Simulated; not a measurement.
# CsBr with random displacements of 0.04 Å: spectral function in the small cell's zone, part 2 of 2

Wanted: the spectral function A(k,E) of CsBr with random displacements of 0.04 Å along the parent's path. Spin–orbit coupling is left out of the bands unless a step names it.

DFT, LDA, plane-wave PAW, default files, scalar-relativistic.

So far, gap on the k-mesh (eV): step 2 (unfolding onto the small cell) 4.13.

The database entry behind the starting cell differs from later determinations by our own check (0.1 to 0.3 % short, probably kX units), so it need not match the best structure at ambient conditions.

### 3. The host crystal

System of this step: CsBr. It takes space group Pm-3m (No. 221, cubic). The conventional cell has a = 4.286 Å, b = 4.286 Å, c = 4.286 Å, α = 90.00°, β = 90.00°, γ = 90.00°. Nearest to Cs lie 8 Br at 3.71 Å. Nearest to Br lie 8 Cs at 3.71 Å. Farther neighbours and most contacts between anions are not listed.

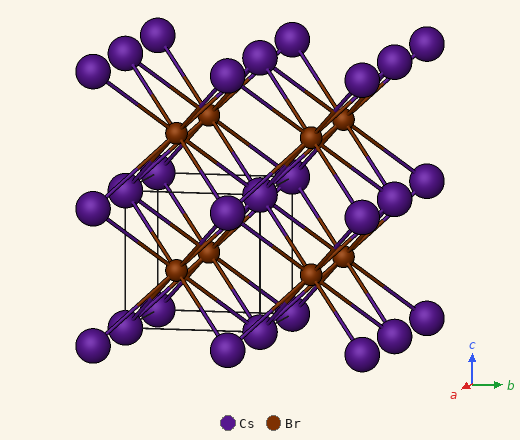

The cell of this step (caesium purple, bromine brown). 2×2×2 cells are drawn. Some periodic images of atoms are drawn too.

The perfect host is the reference for the supercell.

Input file input.yaml:

```yaml
crystal:
  lattice:
    - [4.286, 0.0, 0.0]
    - [0.0, 4.286, 0.0]
    - [0.0, 0.0, 4.286]
  atoms:
    - { symbol: Cs, position: [0.0, 0.0, 0.0] }
    - { symbol: Br, position: [0.5, 0.5, 0.5] }
kpoints:
  mp_grid: { grid: [6, 6, 6] }
  band_path:
    path:
      - [[0.0, 0.0, 0.0], [0.0, 0.5, 0.0], [0.5, 0.5, 0.0], [0.0, 0.0, 0.0], [0.5, 0.5, 0.5], [0.0, 0.5, 0.0]]
      - [[0.5, 0.5, 0.5], [0.5, 0.5, 0.0]]
    npoints: 11
scf:
  occupations: { method: fermi_dirac, width: 0.02 }
  n_extra_bands: 12
hamiltonian:
  xc: lda
  pseudopotentials: { kind: paw }
output:
  forces: true
  stress: true
  dos:
    projected: true
    de: 0.05
    e_range: [-30, 12]
    nscf_kmesh: { grid: [10, 10, 10] }
  fatbands: true
```

Run with:

```console
dft run input.yaml --threads 4 --pin off --max-ram 10240MiB --backend cpu --events-out ev --progress --plain --runs-dir out
```

Numbers of over 12 decimals in the logs are rounded to 6 here.

The log of the run:

```text
[...]
Crystal: 2 atoms, lattice volume = 78.733 Å³
Basis set: ecut = 420 eV, 1551 PW (Γ)
Bands: 20, of which v1, the nominal top of the filled ones, is band 8 counted from 1 (7 counted from 0)
Symmetry: 48 space group operations
[...]
k-points: 20 of 216
[...]
SCF iter   1: F=—  HF=-8202.339703 eV  |F-HF|=—  |Δ(HF+E_count)|=         —  Δρ=3.79e-3  dr2=8.99e-3  ethr=1.77e-3  ⟨swp⟩=8.6  Hψ=2617  notcnv=0  defer=9
[...]
SCF iter   6: F=-8202.337926 eV  HF=-8202.337926 eV  |F-HF|=5.09e-11  |Δ(HF+E_count)|=   4.74e-8  Δρ=8.40e-7  dr2=5.84e-10  ethr=2.40e-10  ⟨swp⟩=8.4  Hψ=2372  notcnv=0
SCF 1 converged in 6 iterations: F = -8202.337926 eV  dr2 = 5.84e-10
[...]
NSCF: frozen V_eff on 68 k-points
[...]
SCF converged after 6 iterations
Free energy (F): -8202.337926 eV
[...]
Internal energy: -8202.337926 eV  (E = F + TS)
E sigma→0 (E₀):  -8202.337926 eV
Fermi energy:    4.888986 eV
[...]
--- Stress (GPa, compression-positive) ---
       -1.676812       0.000000       0.000000
        0.000000      -1.676812       0.000000
        0.000000       0.000000      -1.676812
  P = ⅓ Tr σ = -1.6768 GPa (-16.768 kbar)
--- Band table (eV; the first three rows and the last of 20) ---
  k-point 0: bands = [... 4 lower, -3.4965, 2.8025, 2.8025, 2.8025, 6.9363, 7.4960, 7.4960, 11.8831, ... 8 higher]
  k-point 1: bands = [... 4 lower, -3.4689, 2.3616, 2.7498, 2.7498, 7.6182, 7.6734, 8.1107, 11.6927, ... 8 higher]
  k-point 2: bands = [... 4 lower, -3.4122, 1.6878, 2.6404, 2.6404, 8.1481, 8.9986, 9.4928, 11.4868, ... 8 higher]
  k-point 19: bands = [... 4 lower, -3.9227, 1.5786, 1.5786, 1.5786, 11.0006, 11.0006, 11.0006, 11.6939, ... 8 higher]
```

Elapsed: 1.4 s, on 4 threads of INTEL XEON PLATINUM 8581C at 2.10GHz (Emerald Rapids), shared host; peak memory 0.39 GiB; 4.5 s of CPU time.

Numbers from this step:

* free energy: -8202.3379 eV
* Fermi energy: 4.889 eV
* symmetry operations: 48
* pressure: -1.677 GPa
* gap on the k-mesh: 4.134 eV
* gap on the path: 4.134 eV
* least direct gap on the path: 4.134 eV
* valence top on path: 0 eV

Electronic bands along the path, in eV, zero at the valence-band maximum; v1 is the highest filled band, c1 the lowest empty one:

```csv
point,v4,v3,v2,v1,c1,c2,c3
Γ,-6.30,0.00,0.00,0.00,4.13,4.69,4.69
X,-6.19,-1.39,-0.22,-0.22,5.72,7.07,7.47
M,-6.12,-0.59,-0.59,-0.01,5.00,5.28,7.10
Γ,-6.30,0.00,0.00,0.00,4.13,4.69,4.69
R,-6.72,-1.22,-1.22,-1.22,8.20,8.20,8.20
X,-6.19,-1.39,-0.22,-0.22,5.72,7.07,7.47
jump to R,-6.72,-1.22,-1.22,-1.22,8.20,8.20,8.20
M,-6.12,-0.59,-0.59,-0.01,5.00,5.28,7.10
```

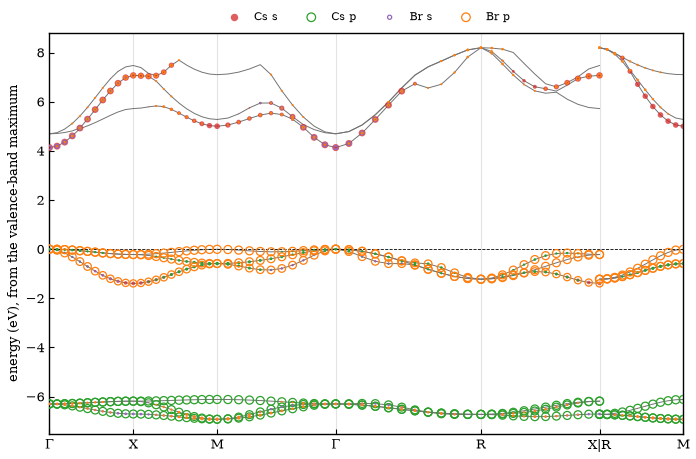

Electronic bands along the path; dots are coloured as in the legend, and their area grows with the weight.

Recipe: projected DOS times atomic cross section and asymmetry factor (unpolarised light, 60° from the beam), occupied states only, Fermi edge at 300 K, a Lorentzian width of 0.1 eV growing by 0.08 eV per eV of binding energy, and a resolution of 0.2 eV. Curves are cut 10 eV under the photon energy, above any shell that the free atom's threshold puts out of reach, or at the lower edge of the window: 11.2 eV at 21.2 eV, 21.3 eV at 60 eV, 21.3 eV at 150 eV, 21.3 eV at 1486.7 eV and 21.3 eV at 8047.8 eV. Matrix elements of the solid and inelastic losses aren't modelled, nor non-dipole terms, which matter above 3 keV.

Share of each shell in the spectrum's area (%), by photon energy:

```
shell  21.2 eV  60 eV  150 eV  1486.7 eV  8047.8 eV
Cs 5s      0.0   11.2    16.9       14.5       24.7
Cs 5p     56.6   47.2    29.9       40.3       41.4
Br 4s      0.0   15.3    20.2       14.6       19.4
Br 4p     43.4   25.9    32.7       30.4       14.2
```

Cross sections used, in Mb an electron:

| shell | 21.2 eV | 60 eV | 150 eV | 1486.7 eV | 8047.8 eV |
| --- | --- | --- | --- | --- | --- |
| Cs 5s | - | 0.069 | 0.039 | 0.0013 | 5.1e-5 |
| Cs 5p | 4.1 | 0.10 | 0.024 | 0.0011 | 2.8e-5 |
| Br 4s | - | 0.093 | 0.046 | 0.0013 | 3.9e-5 |
| Br 4p | 3.2 | 0.057 | 0.026 | 8.7e-4 | 9.9e-6 |

At this level the gap is 4.13 eV on the path.

### 4. Outcome

- least gap of the main run, on its meshes and path: 4.13 eV
- valence top among the solved points: 0.00 eV, weight 0.66 at (0.00, 0.00, 0.00) of the small cell's zone
- conduction bottom among the solved points: 4.13 eV, weight 1.00 at (0.00, 0.00, 0.00) of the small cell's zone
- weight of the stored levels near the edges (6 eV each way at most) held by levels of under half a state: 30 %, in 7.2 levels a point
- strongest listed peak within 13 eV of the zero, at 1486.7 eV: 6.6 eV binding, mostly Cs 5p
- strongest listed peak within 13 eV of the zero, at 21.2 eV: 6.6 eV binding, mostly Cs 5p

In CsBr with random displacements of 0.04 Å, 59 % of the unfolded weight of the stored levels near the edges (6 eV each way at most) lies in levels of weight 0.8 or more, which follow one band of the small cell, and 30 % in levels under 0.5 (counting the strongest levels, 40 or so a point); close or degenerate levels can share a band's weight without a visible splitting, and the cell has a gap of 4.13 eV. At 21.2 eV the valence spectrum has its highest listed peaks within 10.8 eV at 0.2 eV (Br 4p), 0.8 eV (Br 4p) and 6.6 eV (Cs 5p). At 1486.7 eV the valence spectrum has its highest listed peaks within 13 eV at 0.2 eV (Br 4p), 0.8 eV (Br 4p), 6.6 eV (Cs 5p) and 12.4 eV (Br 4s). The shell named is the one with most of the intensity, cross sections included, not always the one with most states there. In the main run, from 1486.7 eV towards hard X-rays the Cs 5s share grows by 12 points, as its cross section falls more slowly with photon energy than those of the shells it gains on. The spectra rest on a 4×4×4 mesh, so closely spaced maxima can be ripples of the mesh. Spin–orbit coupling is left out, which matters for the heavy atoms here. Semilocal Kohn–Sham gaps are too small. Point labels of the unfolded spectra are those of the small cell's ideal zone; band tables of other cells use their own zones, and a strained cell shifts the points a little. One cell of 16 atoms and one direction of each star were sampled; over many such cells the split levels would merge into broadened bands.

[Logs are printed without paths, hosts, clocks, repeated set-up lines and the standing remarks that a program may print on its own settings, such as how far it seeks lower states.]

[Hosts, paths, dates, database ids (printed as entryN), source tags and the programs' standing remarks are cut or masked in the printed files.]

[Maps of the electrostatic potential energy from the program leave out the sawtooth potential of an applied field or a dipole correction, so their vacuum need not be flat; work functions include it.]
